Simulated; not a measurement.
**Ta2CoO6 (P4_2/mnm): magnetic orders compared**

Aim: compare the state of Ta2CoO6 (P4_2/mnm) with parallel moments with one other state at the same geometry.

Computed with an electronic-structure code (DFT PBE+U (U_eff = 3.3 eV on Co 3d), scalar-relativistic, plane waves, PAW, unless a step's input says otherwise).

**1. The system as given**

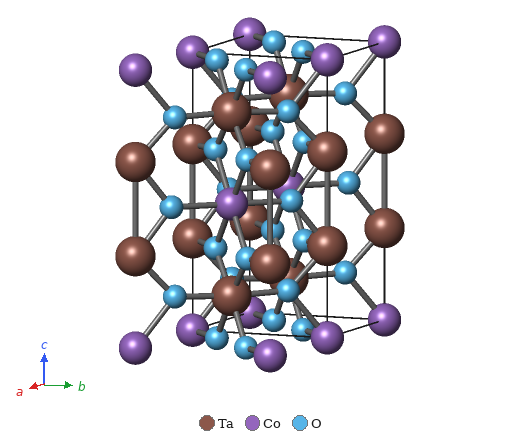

Start, viewed slightly off an axis; tantalum brown, cobalt purple, oxygen blue. 2×1×1 cells are drawn. Atoms on the faces are drawn again on the opposite ones.

Coordinates:

```xyz
18
Lattice="4.8040 0.0000 0.0000 0.0000 4.8040 0.0000 0.0000 0.0000 9.2045" Properties=species:S:1:pos:R:3 pbc="T T T"
Ta    0.0000    0.0000    3.0432
Ta    2.4020    2.4020    7.6455
Ta    2.4020    2.4020    1.5590
Ta    0.0000    0.0000    6.1612
Co    0.0000    0.0000    0.0000
Co    2.4020    2.4020    4.6022
O     1.5006    1.5006    0.0000
O     0.9014    3.9026    4.6022
O     3.3034    3.3034    0.0000
O     3.9026    0.9014    4.6022
O     1.4163    1.4163    2.9670
O     0.9857    3.8183    7.5692
O     3.3877    3.3877    2.9670
O     3.8183    0.9857    7.5692
O     3.8183    0.9857    1.6353
O     3.3877    3.3877    6.2375
O     0.9857    3.8183    1.6353
O     1.4163    1.4163    6.2375
```

This cell comes from an earlier session at PBE+U (U_eff = 3.3 eV on Co 3d): 11.802 Å³/atom at 0.00 GPa, on a 4×4×2 mesh.

**2. Coarse mesh, to find the state of the open shells**

File input.yaml:

```yaml
crystal:
  lattice:
    - [4.8040291048, 0.0, 0.0]
    - [0.0, 4.8040291048, 0.0]
    - [0.0, 0.0, 9.2044645643]
  atoms:
    - { symbol: Ta, position: [0.0, 0.0, 0.3306261506] }
    - { symbol: Ta, position: [0.5, 0.5, 0.8306261506] }
    - { symbol: Ta, position: [0.5, 0.5, 0.1693738494] }
    - { symbol: Ta, position: [0.0, 0.0, 0.6693738494] }
    - { symbol: Co, position: [0.0, 0.0, 0.0], spin: 3.0 }
    - { symbol: Co, position: [0.5, 0.5, 0.5], spin: -3.0 }
    - { symbol: O, position: [0.312362629, 0.312362629, 0.0] }
    - { symbol: O, position: [0.187637371, 0.812362629, 0.5] }
    - { symbol: O, position: [0.687637371, 0.687637371, 0.0] }
    - { symbol: O, position: [0.812362629, 0.187637371, 0.5] }
    - { symbol: O, position: [0.2948202168, 0.2948202168, 0.3223415421] }
    - { symbol: O, position: [0.2051797832, 0.7948202168, 0.8223415421] }
    - { symbol: O, position: [0.7051797832, 0.7051797832, 0.3223415421] }
    - { symbol: O, position: [0.7948202168, 0.2051797832, 0.8223415421] }
    - { symbol: O, position: [0.7948202168, 0.2051797832, 0.1776584579] }
    - { symbol: O, position: [0.7051797832, 0.7051797832, 0.6776584579] }
    - { symbol: O, position: [0.2051797832, 0.7948202168, 0.1776584579] }
    - { symbol: O, position: [0.2948202168, 0.2948202168, 0.6776584579] }
basis:
  ecutwfc: 420
  ecutrho_ratio: 4
kpoints:
  mp_grid: { grid: [3, 3, 2] }
hamiltonian:
  xc: pbe
  hubbard: { sites: [{ species: Co, l: d, u_eff: 3.3 }] }
scf:
  occupations: { method: gaussian, width: 0.05 }
output:
  forces: true
  stress: true
  eigenvalues: true
  populations: true
  hubbard: { sites: [{ species: Co, l: d }] }
magnetization:
  spin_polarized: true
```

On the command line:

```console
> dft run input.yaml --threads 8 --pin off --max-ram 22528MiB --backend cpu --events-out ev --progress --plain --runs-dir out
```

The log of the run:

```text
Warning: RAYON_NUM_THREADS=8 ignored (pool sized by the plan → 8); use --threads N
Ta: projections on atomic orbitals take those of the free atom [Kr 4d10 4f14] 5s2 5p6 5d3 6s2, of charge +0.00 (hamiltonian.pseudopotentials.projection_atoms); the dataset's partial waves leave at most 6.0e-5 of an orbital's norm unspanned inside its sphere
Co: projections on atomic orbitals take those of the free atom [Ne] 3s2 3p6 3d7 4s2, of charge +0.00 (hamiltonian.pseudopotentials.projection_atoms); the dataset's partial waves leave at most 1.4e-6 of an orbital's norm unspanned inside its sphere
O: projections on atomic orbitals take those of the free atom [He] 2s2 2p4, of charge +0.00 (hamiltonian.pseudopotentials.projection_atoms); the dataset's partial waves leave at most 1.9e-8 of an orbital's norm unspanned inside its sphere
Engine: dft, x86_64-unknown-linux-gnu
Pseudopotentials: kind: paw
Pseudopotential: Ta, paw, valence charge 13, recommended cutoff 420 eV (normal), Ta.paw
Pseudopotential: Co, paw, valence charge 17, recommended cutoff 420 eV (normal), Co.paw
Pseudopotential: O, paw, valence charge 6, recommended cutoff 420 eV (normal), O.paw
Functional definition: PBE
  parameter kappa = 0.804
  parameter beta = 0.06672455060314922
  exchange = pbe_x(kappa = kappa, mu = beta*pi^2/3)
  correlation = pbe_c(beta = beta)
Crystal: 18 atoms, lattice volume = 212.427 Å³
Basis set: ecut = 420 eV, 4139 PW (Γ), exchange–correlation on 72×72×128 points (8 copies of the dense FFT grid, shifted against one another)
Bands: 100, of which v1, the nominal top of the filled ones, is band 79 counted from 1 (78 counted from 0)
Symmetry: 8 space group operations
Space group: Cmmm (ITA 65), of the structure as read, at distance tolerance 6.0e-5 Å
Magnetic group: BNS 136.498 (UNI 1158), of the structure as read, at distance tolerance 6.0e-5 Å
k-points: 8 of 18
Non-local potential: Ta, projectors of the file, l = 0: 3, l = 1: 2, l = 2: 2, l = 3: 1
Non-local potential: Co, projectors of the file, l = 0: 3, l = 1: 2, l = 2: 3, l = 3: 1
Non-local potential: O, projectors of the file, l = 0: 2, l = 1: 2, l = 2: 1
PAW form: soft (Blöchl's): semilocal exchange-correlation on the pseudo side does not see the compensation charge
PAW one-centre angular grid: Ta, 590 points (default); XC on 64 Gauss nodes
PAW one-centre angular grid: Co, 590 points (default); XC on 64 Gauss nodes
PAW one-centre angular grid: O, 110 points (default); XC on 64 Gauss nodes
Initial density: superposition of atomic densities (chi_scale 0.1, normalization cell, long waves kept (reshape's long-wave potential 0.00 eV rms))
Starting moments: Σ|m| = 6 μB on 2 of 18 sites
Starting magnetic order: altermagnet, d-wave, planar spin-momentum locking; spin-degenerate planes through Γ normal to [0 1 0], [1 0 0] of the run's lattice
Initial wavefunctions: pseudopotential atomic-orbital guess
Functional: x = pbe(κ = 0.804, μ = 0.2195149727645171), c = pbe(β = 0.06672455060314922)
SCF iter   1: F=—  HF=-56806.858958 eV  |F-HF|=—  |Δ(HF+E_count)|=         —  Δρ=1.48e-1 (↑1.48e-1 ↓1.48e-1)  dr2=1.14e2  dr2_m=1.29e1  M=0.000 μB ∫|m|=3.384 μB  β_m=0.30  ethr=3.10e-3  ⟨swp⟩=5.0  Hψ=5244  notcnv=0  defer=116
preconditioner: auto → Kerker (q_TF=auto, 2.597 Å⁻¹)  [metal: Δε(μ)=0.020 eV  Ē_g=11.362 eV  σ=0.050 eV  W_gap=0.22  n_scr=54 (ndim 8)  ℏωp=26.7 eV  f_vac=0.000  D(μ)=14.19/eV (n_scr^D=150)]
spin=Collinear: Kerker preconditioning applied to the charge; magnetization (m = ρ↑ − ρ↓) channel mixes plain (no charge-response kernel on spin).
SCF iter   2: F=—  HF=-56800.586315 eV  |F-HF|=—  |Δ(HF+E_count)|=    6.27e0  Δρ=5.90e-2 (↑5.90e-2 ↓5.90e-2)  dr2=1.07e1  dr2_m=1.88e0  M=-0.001 μB ∫|m|=6.089 μB  β_m=1.00  ethr=3.10e-3  ⟨swp⟩=3.2  Hψ=3584  notcnv=0  defer=206
SCF iter   3: F=—  HF=-56799.751912 eV  |F-HF|=—  |Δ(HF+E_count)|=   8.34e-1  Δρ=2.98e-2 (↑2.98e-2 ↓2.98e-2)  dr2=3.44e0  dr2_m=6.26e-2  M=0.000 μB ∫|m|=6.015 μB  β_m=0.30  ethr=3.10e-3  ⟨swp⟩=2.1  Hψ=3232  notcnv=0  defer=210
SCF iter   4: F=—  HF=-56800.914853 eV  |F-HF|=—  |Δ(HF+E_count)|=    1.16e0  Δρ=1.56e-2 (↑1.56e-2 ↓1.56e-2)  dr2=1.25e0  dr2_m=3.42e-2  M=0.000 μB ∫|m|=5.933 μB  β_m=0.30  ethr=2.18e-3  ⟨swp⟩=2.4  Hψ=3236  notcnv=0  defer=224
Mixer restart at iter 4: flushing history
spin-set hold released at iteration 4 (site moments contracting): the magnetisation degrees of freedom join the quasi-Newton model from the next iteration; the mixer history was flushed
SCF iter   5: F=—  HF=-56801.291036 eV  |F-HF|=—  |Δ(HF+E_count)|=   3.76e-1  Δρ=8.23e-3 (↑8.23e-3 ↓8.23e-3)  dr2=2.93e-1  dr2_m=3.23e-2  M=0.000 μB ∫|m|=6.005 μB  β_m=0.47  ethr=7.93e-4  ⟨swp⟩=2.0  Hψ=3064  notcnv=0  defer=226
SCF iter   6: F=—  HF=-56801.892659 eV  |F-HF|=—  |Δ(HF+E_count)|=   6.02e-1  Δρ=5.58e-3 (↑5.58e-3 ↓5.58e-3)  dr2=1.59e-1  dr2_m=1.84e-2  M=0.000 μB ∫|m|=6.015 μB  β_m=0.73  ethr=1.85e-4  ⟨swp⟩=3.6  Hψ=2006  notcnv=0  defer=226
SCF iter   7: F=—  HF=-56802.139416 eV  |F-HF|=—  |Δ(HF+E_count)|=   2.47e-1  Δρ=2.63e-3 (↑2.63e-3 ↓2.63e-3)  dr2=4.40e-2  dr2_m=2.41e-3  M=0.000 μB ∫|m|=6.010 μB  β_m=0.79  ethr=1.00e-4  ⟨swp⟩=2.0  Hψ=3198  notcnv=0  defer=240
SCF iter   8: F=—  HF=-56802.146191 eV  |F-HF|=—  |Δ(HF+E_count)|=   6.77e-3  Δρ=1.52e-3 (↑1.52e-3 ↓1.52e-3)  dr2=1.19e-2  dr2_m=8.47e-4  M=0.000 μB ∫|m|=6.005 μB  β_m=0.90  ethr=2.79e-5  ⟨swp⟩=3.0  Hψ=2764  notcnv=0  defer=240
SCF iter   9: F=—  HF=-56802.151783 eV  |F-HF|=—  |Δ(HF+E_count)|=   5.59e-3  Δρ=7.01e-4 (↑7.01e-4 ↓7.01e-4)  dr2=2.55e-3  dr2_m=1.77e-4  M=0.000 μB ∫|m|=6.002 μB  β_m=0.95  ethr=7.55e-6  ⟨swp⟩=2.4  Hψ=2697  notcnv=0  defer=240
SCF iter  10: F=—  HF=-56802.152500 eV  |F-HF|=—  |Δ(HF+E_count)|=   7.17e-4  Δρ=1.84e-4 (↑1.80e-4 ↓1.84e-4)  dr2=1.48e-4  dr2_m=2.88e-5  M=0.000 μB ∫|m|=6.004 μB  β_m=0.97  ethr=1.61e-6  ⟨swp⟩=2.0  Hψ=2778  notcnv=0  defer=240
SCF iter  11: F=—  HF=-56802.152563 eV  |F-HF|=—  |Δ(HF+E_count)|=   6.26e-5  Δρ=7.49e-5 (↑6.45e-5 ↓7.49e-5)  dr2=2.30e-5  dr2_m=2.24e-6  M=0.000 μB ∫|m|=6.005 μB  β_m=0.94  ethr=9.37e-8  ⟨swp⟩=2.0  Hψ=2622  notcnv=0  defer=240
SCF iter  12: F=—  HF=-56802.152565 eV  |F-HF|=—  |Δ(HF+E_count)|=   2.13e-6  Δρ=4.38e-5 (↑4.38e-5 ↓3.48e-5)  dr2=8.07e-6  dr2_m=4.31e-7  M=0.000 μB ∫|m|=6.005 μB  β_m=0.81  ethr=1.46e-8  ⟨swp⟩=2.0  Hψ=2796  notcnv=0  defer=242
SCF iter  13: F=—  HF=-56802.152564 eV  |F-HF|=—  |Δ(HF+E_count)|=   9.70e-7  Δρ=1.62e-5 (↑1.34e-5 ↓1.62e-5)  dr2=1.40e-6  dr2_m=4.63e-8  M=0.000 μB ∫|m|=6.005 μB  β_m=0.90  ethr=5.11e-9  ⟨swp⟩=2.0  Hψ=2614  notcnv=0  defer=242
SCF iter  14: F=—  HF=-56802.152564 eV  |F-HF|=—  |Δ(HF+E_count)|=   4.50e-7  Δρ=7.35e-6 (↑7.35e-6 ↓6.27e-6)  dr2=2.68e-7  dr2_m=2.36e-9  M=0.000 μB ∫|m|=6.005 μB  β_m=0.76  ethr=8.86e-10  ⟨swp⟩=2.0  Hψ=2612  notcnv=0  defer=242
SCF iter  15: F=-56802.152564 eV  HF=-56802.152564 eV  |F-HF|=2.97e-8  |Δ(HF+E_count)|=   2.36e-9  Δρ=3.62e-6 (↑3.62e-6 ↓3.23e-6)  dr2=6.18e-8  dr2_m=3.84e-10  M=0.000 μB ∫|m|=6.005 μB  ethr=6.33e-11  ⟨swp⟩=11.7  Hψ=7310  notcnv=0
SCF 1 converged in 15 iterations: F = -56802.152564 eV  dr2 = 6.18e-8
Symmetry: 4 space group operations
k-points: 10 of 18
Initial density: read from a saved state, or passed on in memory by an earlier SCF of this step, an earlier step, the calling program or the single point that the run made first
Starting moments: Σ|m| = 6 μB on 2 of 18 sites; this step starts from the density that it was given
Initial wavefunctions: those read from a saved state, or passed on in memory by an earlier step or the calling program
iter 1 solved again at ethr=3.91e-11 eV; its pass at ethr=6.33e-7 eV (dr2=6.19e-8 eV) is discarded
SCF iter   1: F=—  HF=-56802.152564 eV  |F-HF|=—  |Δ(HF+E_count)|=         —  Δρ=3.62e-6 (↑3.62e-6 ↓3.23e-6)  dr2=6.19e-8  dr2_m=3.84e-10  M=0.000 μB ∫|m|=6.005 μB  ethr=3.91e-11  ⟨swp⟩=1.0  Hψ=7640  notcnv=0
preconditioner: auto → Resta (q_TF=auto, 2.597 Å⁻¹)  ε∞=6.7  [insulator: Δε(μ)=2.794 eV  Ē_g=11.214 eV  σ=0.050 eV  W_gap=1.00  n_scr=54 (ndim 8)  ℏωp=26.7 eV  f_vac=0.048  D(μ)=0.00/eV (n_scr^D=0)  ε∞_Penn≈6.7]
spin=Collinear: Resta preconditioning applied to the charge; magnetization (m = ρ↑ − ρ↓) channel mixes plain (no charge-response kernel on spin).
SCF iter   2: F=—  HF=-56802.152564 eV  |F-HF|=—  |Δ(HF+E_count)|=   3.52e-7  Δρ=7.73e-6 (↑7.43e-6 ↓7.73e-6)  dr2=5.73e-7  dr2_m=9.28e-9  M=0.000 μB ∫|m|=6.005 μB  ethr=6.33e-7  ⟨swp⟩=1.0  Hψ=5340  notcnv=0
SCF iter   3: F=-56802.152564 eV  HF=-56802.152564 eV  |F-HF|=2.68e-8  |Δ(HF+E_count)|=   3.26e-7  Δρ=2.26e-6 (↑2.26e-6 ↓2.16e-6)  dr2=2.71e-8  dr2_m=7.14e-10  M=0.000 μB ∫|m|=6.005 μB  ethr=6.33e-11  ⟨swp⟩=2.0  Hψ=4423  notcnv=0
an SCF along what the orbitals of the run's state read of its open shells (or to have them read: on a GPU, or by another smearing), with 4 of the crystal's symmetry operations given up (10 k-points in place of 8), reached no lower state that the run goes on to. This is no proof of a minimum
SCF converged after 15 iterations
Magnetization: 0.0000 μB (79.0000 up, 79.0000 down)
Absolute magnetization: 6.0010 μB (∫|ρ↑−ρ↓|, with the PAW one-centre terms)
Spin contamination: 3.0108 ħ² per cell (⟨S²⟩ above its minimum at these occupations)
Per-site moments (μB) at R_I (Å): [(-0.009435814523517006, 0.8172906464772863), (0.009435663138233675, 0.8172906464772863), (0.009435663138234353, 0.8172906464772863), (-0.009435814523516484, 0.8172906464772864), (2.592839450198788, 0.8753941701146453), (-2.5928317976023676, 0.8753941701146453), (0.025562770798610548, 0.8307105500900245), (-0.025564335205293318, 0.8307105500900245), (0.025562770798610614, 0.8307105500900245), (-0.02556433520529343, 0.8307105500900245), (-0.02630709329603919, 0.8172906464772866), (0.026305422862646217, 0.8172906464772864), (-0.026307093296039166, 0.8172906464772863), (0.026305422862646404, 0.8172906464772864), (0.02630542286264631, 0.8172906464772863), (-0.026307093296039207, 0.8172906464772863), (0.026305422862646238, 0.8172906464772863), (-0.026307093296039225, 0.8172906464772866)]
Free energy (F): -56802.152564 eV
Harris-Foulkes:  -56802.152564 eV  (|F-HF|=2.97e-8)
Internal energy: -56802.152564 eV  (E = F + TS)
E sigma→0 (E₀):  -56802.152564 eV
Fermi energy:    10.822986 eV
--- Per-component energies (eV) ---
  E_band       = -1609.981214
  E_kinetic    = 4429.031846
  E_local      = -14931.769679  (includes V_loc(G=0)·N_el)
  E_nonlocal   = 1562.051647
  E_hartree    = 5775.567382
  E_xc         = -2062.142480
  E_vxc        = -2335.720466  (∫ρ·V_xc dr)
  E_hubbard    = 1.018866  (on-site DFT+U / exact-exchange correction)
  E_vhub       = -21.835976  (the Hubbard potential's part of the band-sum identity)
  E_paw        = -38520.113997  (= ΣΔE_a)
  E_vpaw       = -1862.895692  (= ΣTr[D̂ρ^β])
  E_aug_tail   = 0.029533  (compensation charges beyond the density's cutoff)
  E_ewald      = -13055.825682
  E_smearing   = -0.000000  (= −TS)
  E_closure    = 0.000000  (closes the sum)
  Σ components = -56802.152564   (vs F -56802.152564, Δ=0.00e0)
--- Forces (eV/Å), atoms counted from 1 ---
  atom   1  Ta    -0.00000000     0.00000000     0.00381977
  atom   2  Ta     0.00000000     0.00000000     0.00385828
  atom   3  Ta     0.00000000     0.00000000    -0.00385828
  atom   4  Ta    -0.00000000     0.00000000    -0.00381977
  atom   5  Co    -0.00000000    -0.00000000     0.00000000
  atom   6  Co     0.00000000     0.00000000     0.00000000
  atom   7  O      0.00536835     0.00536835     0.00000000
  atom   8  O     -0.00535824     0.00535824     0.00000000
  atom   9  O     -0.00536835    -0.00536835     0.00000000
  atom  10  O      0.00535824    -0.00535824     0.00000000
  atom  11  O     -0.00180750    -0.00180750     0.00228062
  atom  12  O      0.00181934    -0.00181934     0.00227451
  atom  13  O      0.00180750     0.00180750     0.00228062
  atom  14  O     -0.00181934     0.00181934     0.00227451
  atom  15  O     -0.00181934     0.00181934    -0.00227451
  atom  16  O      0.00180750     0.00180750    -0.00228062
  atom  17  O      0.00181934    -0.00181934    -0.00227451
  atom  18  O     -0.00180750    -0.00180750    -0.00228062
  max |Σ_I F_I| component: 2.60e-18 eV/Å
--- Stress (GPa, compression-positive) ---
       -0.035033       0.000079       0.000000
        0.000079      -0.035033       0.000000
        0.000000       0.000000       0.061312
  P = ⅓ Tr σ = -0.0029 GPa (-0.029 kbar)
--- Band table (eV; the first three rows and the last of 16) ---
  k-point 0 ↑: bands = ["-86.3878", "-83.1071", "-58.4718", "-58.4620", "-58.4620", "-58.4521", "-49.9692", "-49.7826", "-49.2069", "-46.5323", "-46.5138", "-46.2850", "-25.2396", "-25.2097", "-25.0487", "-25.0483", "-25.0116", "-25.0072", "-24.9716", "-24.9398", "-24.9395", "-24.9340", "-24.9013", "-24.8994", "-8.8670", "-8.2099", "-7.9323", "-7.6715", "-7.6608", "-7.6175", "-7.6149", "-7.2367", "-7.1740", "-7.1439", "-6.9239", "-6.9107", "2.9965", "3.4722", "3.9293", "4.1547", "4.2188", "4.5014", "4.6877", "4.8408", "4.8467", "4.9330", "4.9836", "5.0017", "5.0650", "5.0926", "5.3343", "5.5073", "5.7181", "5.8378", "5.9389", "6.5403", "6.5703", "6.7131", "6.8530", "6.9105", "6.9513", "6.9656", "7.0261", "7.3266", "7.5979", "7.6150", "7.7544", "7.8046", "7.8822", "8.2781", "8.2845", "8.5034", "8.5158", "8.5698", "8.6120", "8.6211", "8.6437", "9.2471", "9.4260", "12.2200", "12.3254", "12.4359", "12.8535", "13.0888", "13.1379", "13.2417", "13.6312", "13.7365", "13.8008", "13.9932", "14.0337", "14.3412", "14.8607", "15.0046", "15.3461", "16.6208", "17.3528", "17.4072", "18.0304", "18.2760"]
[... 3 lines left out ...]
Occupation matrices written to <dir>
--- Löwdin populations: 18 sites ---
  site symbol       q [e]    m [muB]
     0     Ta     11.2618    -0.0243
     1     Ta     11.2618     0.0243
     2     Ta     11.2618     0.0243
     3     Ta     11.2618    -0.0243
     4     Co     15.6854     2.7007
     5     Co     15.6854    -2.7006
     6      O      6.7447     0.0342
     7      O      6.7447    -0.0342
     8      O      6.7447     0.0342
     9      O      6.7447    -0.0342
    10      O      6.7360    -0.0352
    11      O      6.7360     0.0352
    12      O      6.7360    -0.0352
    13      O      6.7360     0.0352
    14      O      6.7360     0.0352
    15      O      6.7360    -0.0352
    16      O      6.7360     0.0352
    17      O      6.7360    -0.0352
  spilling = 0.004528 (of n_electrons = 158.000000)
--- Occupation matrices: 2 shells (run DFT+U table (all-electron-ortho-atomic); ε = 3.08e-3) ---
  Co4 d_3D: site group D2h (mmm)
  Co4 d_3D up     Tr n = 4.9703  λ = 0.989 0.992 0.994 0.997 0.998  [xy 0.98 Ag(1.00) | 4× xz 0.25 Ag(0.25)]
  Co4 d_3D dn     Tr n = 2.2642  λ = 0.039 0.121 0.129 0.983 0.993  [x2-y2 1.00 B1g(1.00) | z2 0.58 Ag(1.00) | xz 0.50 B3g(1.00) | xy 0.58 Ag(1.00) | xz 0.50 B2g(1.00)]
  Co5 d_3D: site group D2h (mmm)
  Co5 d_3D up     Tr n = 2.2642  λ = 0.039 0.121 0.129 0.983 0.993  [x2-y2 1.00 B1g(1.00) | z2 0.58 Ag(1.00) | xz 0.50 B3g(1.00) | xy 0.58 Ag(1.00) | xz 0.50 B2g(1.00)]
  Co5 d_3D dn     Tr n = 4.9703  λ = 0.989 0.992 0.994 0.997 0.998  [xy 0.98 Ag(1.00) | 4× xz 0.25 Ag(0.25)]
  Tr n, λ and their labels are of the run-group-symmetrised matrices; stabiliser: 16 of 32 elements of G0×{1,Θ} (closed), max defect 1.1e-5 at τ = 6.5e-4
```

It took 11 s on 8 threads of Intel Xeon 6975P-C (Granite Rapids), shared host; peak memory 2.1 GiB.

In short: volume 11.802 Å³/atom, pressure 0.00 GPa, mesh gap 2.79 eV, moments in the atoms' spheres Co 2.59, -2.59 μB.

[end of part 1 of 2]
